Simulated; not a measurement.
# PO2 radical: trial inputs and their diagnosis

3 inputs were typed for PO2 radical. Each is run as it stands; the log then has to tell whether the result can be used.

The runs use an electronic-structure code, Gaussian basis; the settings change from run to run.

### Step 1. The relaxed structure

The structure was relaxed beforehand with PBE0-D4 in a triple-zeta def2 set.

SMILES `[O]P=O`, 3 atoms, charge 0, spin multiplicity 2.

Atoms are counted from 1 here; the program's logs count them from 0.

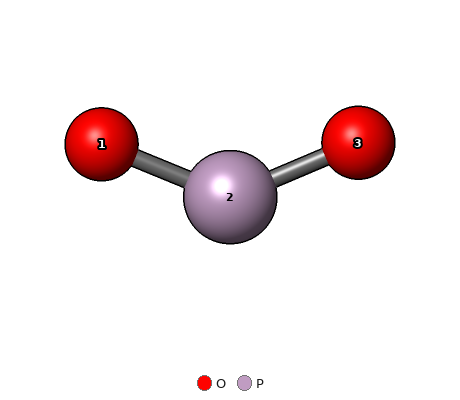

The structure; oxygen red, phosphorus pink; atoms are numbered from 1 in the order of the file.

### Step 2. Attempt 1

File in.yaml:

```yaml
crystal:
  periodic: [false, false, false]
  atoms:
    - {symbol: O, position_ang: [0.300358, 1.295601, 0.308249]}
    - {symbol: P, position_ang: [-0.328472, 0.062559, -0.172506]}
    - {symbol: O, position_ang: [0.028114, -1.358160, -0.135743]}
basis:
  gaussian: {orbitals: pcseg-2}
magnetization: {spin_polarized: true, initial_magnetization: 7}
hamiltonian: {xc: {name: wB97}}
scf: {lower_state_search: full}
```

Run with:

```bash
> dft run in.yaml --threads 4 --pin off --events-out ev --progress --plain --max-ram 10444MiB
```

Standard output (excerpt; [...] marks lines left out):

```text
Functional definition: wB97
  name "wB97"
  cite "Chai & Head-Gordon, J. Chem. Phys. 128, 084106 (2008) doi:10.1063/1.2834918"
  cite "Becke, J. Chem. Phys. 107, 8554 (1997) doi:10.1063/1.475007"
[...]
  # The coefficients of nought are those of the uniform gas.
[...]
      + integral(e_c_pw_opposite_spin*poly(b97_u_opposite, 1, cos1, cos2, cos3, cos4))
572 factors; their error is unknown
129 factors; integrals over basis functions are off by at most 6.7e-5 eV
[...]
mean field -13358.19097953 eV, -490.9044639907 hartree, gradient 7.4e-6 eV, S^2 15.762026; 8 other end points of the search recorded, 0 dependent functions left out
reference -13358.19098237 eV, -490.9044640951 hartree; 19, 12 occupied and 75, 82 virtual orbitals, 572 factors
Total energy: -13358.19098237 eV, -490.9044640951 hartree
```

Wall time 30 s (4 threads of AMD EPYC 7R43, shared host).

**Diagnosis.** The run converged, but a converged run isn't a right one. The spin is set far too high for this molecule. It asks for 7 unpaired electrons; the ground state has 1. Its energy belongs to an excited spin state, not the ground state. To mend it, set initial_magnetization back to that of the ground state.

### Step 3. Attempt 2

File in.yaml:

```yaml
crystal:
  periodic: [false, false, false]
  atoms:
    - {symbol: O, position_ang: [0.403754, 1.230020, 0.338093]}
    - {symbol: P, position_ang: [0.288690, -1.316990, -0.042647]}
    - {symbol: O, position_ang: [-0.011310, -1.366990, -0.042647]}
basis:
  gaussian: {orbitals: x2c-TZVPPall}
magnetization: {spin_polarized: true, initial_magnetization: 1}
hamiltonian: {xc: {name: PBE-QIDH}}
scf: {lower_state_search: light}
output: {forces: true}
```

Same command.

Standard output (excerpt; [...] marks lines left out):

```text
Functional definition: PBE-QIDH
  name "PBE-QIDH"
  cite "Brémond, Sancho-García, Pérez-Jiménez & Adamo, J. Chem. Phys. 141, 031101 (2014) doi:10.1063/1.4890314"
  cite "Perdew, Burke & Ernzerhof, Phys. Rev. Lett. 77, 3865 (1996) doi:10.1103/PhysRevLett.77.3865"
[...]
664 factors; integrals over basis functions are off by at most 6.3e-4 eV
[...]
mean field -12190.89685061 eV, -448.0071959734 hartree, gradient 4.7e-6 eV, S^2 1.647299; 8 other end points of the search recorded, 0 dependent functions left out
7 core orbitals not correlated: weight in the atoms' cores, before any rotation towards them, 0.869 or more for the frozen orbitals, at most 0.117 for the correlated occupied ones
reference -12190.89685807 eV, -448.0071962475 hartree; 9, 8 occupied and 88, 89 virtual orbitals, 664 factors
second order -12.53108432 eV of doubles, -0.00000000 eV of singles
[...]
Total energy: -12195.07388618 eV, -448.1606991991 hartree
Relativity: scalar
Atom 0 at     0.403754     1.230020     0.338093 Å, force    -0.070215    -0.915851    -0.136182 eV/Å
Atom 1 at     0.288690    -1.316990    -0.042647 Å, force  9195.623749  1533.263248     0.099302 eV/Å
Atom 2 at    -0.011310    -1.366990    -0.042647 Å, force -9195.553534 -1532.347396     0.036881 eV/Å
Dipole moment:    -0.821563    -0.321735    -0.027836 e Å
```

It took 17 s on 4 threads of AMD EPYC 7R43, shared host; peak memory 0.29 GiB.

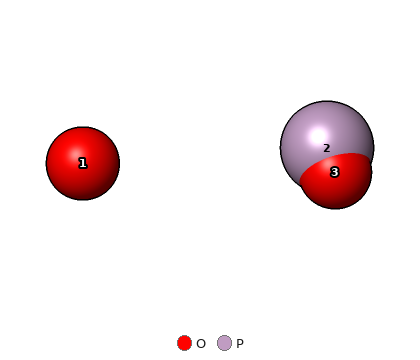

The geometry of this input.

**Diagnosis.** It ended without an error, which proves nothing about the input. One atom was put on top of another. The shortest distance is 0.30 Å (P2–O3), against 1.47 Å in the relaxed molecule. Its coordinates are also moved off the relaxed structure. Its energy is no property of the relaxed molecule. To mend it, restore the atom's position.

### Step 4. Attempt 3

File in.yaml:

```yaml
crystal:
  periodic: [false, false, false]
  atoms:
    - {symbol: O, position_ang: [0.300358, 1.295601, 0.308249]}
    - {symbol: P, position_ang: [-0.328472, 0.062559, -0.172506]}
    - {symbol: O, position_ang: [0.028114, -1.358160, -0.135743]}
basis:
  gaussian: {orbitals: def2-TZVPPP, point_charges: [{charge: -1.00, position_ang: [3.109, -0.698, 0.207]}]}
magnetization: {spin_polarized: true, initial_magnetization: 1}
hamiltonian: {xc: {name: BLYP}}
```

The command is unchanged.

Standard output:

```text
Error: <dir> can't be read: No such file or directory (os error 2)
```

It took 0.05 s on 4 threads of AMD EPYC 7R43, shared host.

Diagnosis: The run ended at the input check. The line that matters: «<dir> can't be read: No such file or directory (os error 2)» The program finds no basis under the name given. Remedy: choose a basis that the program's library holds for every element.

### Step 5. How the tries ended

| attempt | level | ended | cause | time |
| --- | --- | --- | --- | --- |
| 1 | wB97/pcseg-2 | converged | the spin is set far too high for this molecule | 30 s |
| 2 | PBE-QIDH/x2c-TZVPPall | converged | one atom was put on top of another | 17 s |
| 3 | BLYP/def2-TZVPPP | refused | the program finds no basis under the name given | 0.05 s |

In words: 2 converged, 1 refused. A refusal costs next to no computing time. The dangerous case is the input that converges on a wrong geometry, charge, spin, basis or grid: often only a look at the input shows it.
